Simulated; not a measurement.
# How the atoms sit in Li₇Ti₅O₁₂

Li₇Ti₅O₁₂ (space group C2/m, No. 12); a = 5.067 Å, b = 8.775 Å, c = 9.824 Å and β = 99.9°. Cell and atoms were relaxed with r²SCAN.

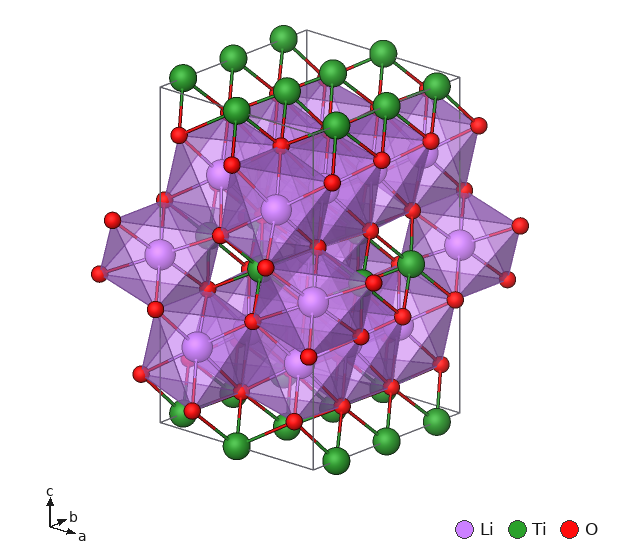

The Li atoms sit inside the shaded polyhedra. Thin lines mark the conventional cell. Atoms beyond the cell are drawn where they complete the neighbours of those inside.

Each Li has six O neighbours, 2.04–2.21 Å away, at the corners of a distorted octahedron. Each Ti has six O neighbours, 1.97–2.09 Å away, at the corners of an octahedron. The LiO₆ octahedra share edges and corners with one another. The TiO₆ octahedra share edges with one another. The bonds link all atoms into one three-dimensional net.

With 2 formula units in a cell of 430.2 Å³ the density is 3.70 g/cm³. The structure is taken as given: this run doesn't tell whether it is the form that the compound takes at room conditions.

Run time: 28 min on 4 threads of Arm Neoverse V1, shared host (cell relaxation, r2SCAN, spin-polarised, Li7Ti5O12, 24 atoms, k-mesh 9×9×4, cutoff 500 eV).
